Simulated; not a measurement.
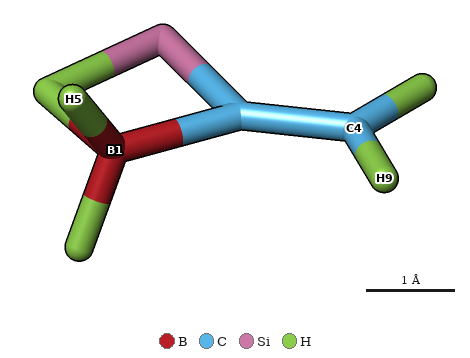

Fig. 1: The structure as given in the input (stick view, seen at a tilt; atoms are numbered from 1 in the order of the input). Bond lengths as drawn: B–C 1.56 Å, B–H 1.21 to 1.43 Å, C–C 1.34 Å, C–H 1.09 Å, C–Si 1.82 Å and H–Si 1.65 Å.

Single-point calculation of C2H5BSi

System: C2H5BSi.
Method: RHF-CCSD(T), frozen core/def2-TZVPP.

The geometry is a minimum found at another level. The geometry comes from this level: PBE0-D4/def2-TZVP.

## What the program printed
```
Functional definition: HF
  name "HF"
  cite "Fock, Z. Phys. 61, 126 (1930) doi:10.1007/BF01340294"
  parent pbe
  exchange = exact_x
  correlation = 0
1200 factors; integrals over basis functions are off by at most 1.1e-3 eV
mean field evaluation 1: about -10667.8796 eV, gradient 3.5e1 eV
mean field evaluation 2: about -10668.0915 eV, gradient 3.5e1 eV
mean field evaluation 4: about -10672.0749 eV, gradient 4.2e0 eV
mean field evaluation 8: about -10672.1685 eV, gradient 4.0e-1 eV
mean field evaluation 16: about -10672.1697 eV, gradient 1.2e-6 eV
mean field evaluation 32: about -10669.8002 eV, gradient 1.3e1 eV
mean field evaluation 64: about -10665.9469 eV, gradient 1.3e-3 eV
mean field -10672.16971057 eV, -392.1950030071 hartree, gradient 1.2e-6 eV, S^2 0.000000; 2 other end points of the search recorded, 0 dependent functions left out; unrestricted orbitals would lower it
8 core orbitals not correlated: weight in the atoms' cores, before any rotation towards them, 1.000 or more for the frozen orbitals, at most 0.000 for the correlated occupied ones
reference -10672.16971057 eV, -392.1950030071 hartree; 10, 10 occupied and 187, 187 virtual orbitals, 1200 factors
second order -14.73529750 eV of doubles, -0.00000000 eV of singles
cycle   1  -15.29422620 eV  change   -5.6e-1 eV  update   1.0e-1
cycle   2  -15.78544023 eV  change   -4.9e-1 eV  update   3.5e-2
cycle   3  -15.88573145 eV  change   -1.0e-1 eV  update   1.8e-2
cycle   4  -15.87741142 eV  change    8.3e-3 eV  update   5.8e-3
cycle   5  -15.87661128 eV  change    8.0e-4 eV  update   2.7e-3
cycle   6  -15.87692790 eV  change   -3.2e-4 eV  update   1.2e-3
cycle   7  -15.87662411 eV  change    3.0e-4 eV  update   4.3e-4
cycle   8  -15.87677943 eV  change   -1.6e-4 eV  update   2.1e-4
cycle   9  -15.87681679 eV  change   -3.7e-5 eV  update   6.3e-5
cycle  10  -15.87678426 eV  change    3.3e-5 eV  update   3.6e-5
cycle  11  -15.87680180 eV  change   -1.8e-5 eV  update   1.5e-5
cycle  12  -15.87680662 eV  change   -4.8e-6 eV  update   5.7e-6
```

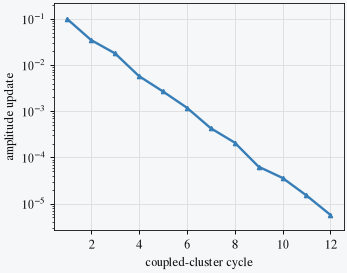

Fig. 2: Convergence of the coupled-cluster equations: amplitude update against the coupled-cluster cycle. The residual falls at every step.

```
perturbative correction -0.79716172 eV, -0.0292951529 hartree
Total energy: -10688.84367891 eV, -392.8077600414 hartree
```

This output came from the following input.

## The input
```yaml
crystal:
  periodic: [false, false, false]
  atoms:
    - {symbol: B, position_ang: [0.001687, 0.461458, -1.054435]}
    - {symbol: C, position_ang: [0.039185, -0.187279, 0.361232]}
    - {symbol: Si, position_ang: [1.545845, -0.999731, -0.264552]}
    - {symbol: C, position_ang: [-0.597653, -0.241877, 1.533651]}
    - {symbol: H, position_ang: [0.364354, 1.605228, -1.176599]}
    - {symbol: H, position_ang: [-0.773664, 0.027119, -1.869831]}
    - {symbol: H, position_ang: [1.170440, -0.135010, -1.615363]}
    - {symbol: H, position_ang: [-0.244987, -0.858049, 2.358340]}
    - {symbol: H, position_ang: [-1.505208, 0.328142, 1.727547]}
basis:
  gaussian: {orbitals: def2-TZVPP}
correlation: {method: ccsd_t}
```

Command:
```bash
dft run in.yaml --threads 2 --pin off --events-out ev --progress --plain --max-ram 4352MiB
```

## Summary

- outcome: converged
- total energy: −10688.8437 eV
- mean-field energy: −10672.1697 eV
- CCSD correlation: −15.8768 eV
- (T) correction: −0.7972 eV
- T1 diagnostic: 0.016
- SCF solution under orbital rotations: stable within restricted orbitals
- hardware: 2 threads of Arm Neoverse V2, 95 GiB of memory available, shared host
- wall time: 63 s (CPU time 2.1 min)
- peak memory: 2.6 GiB
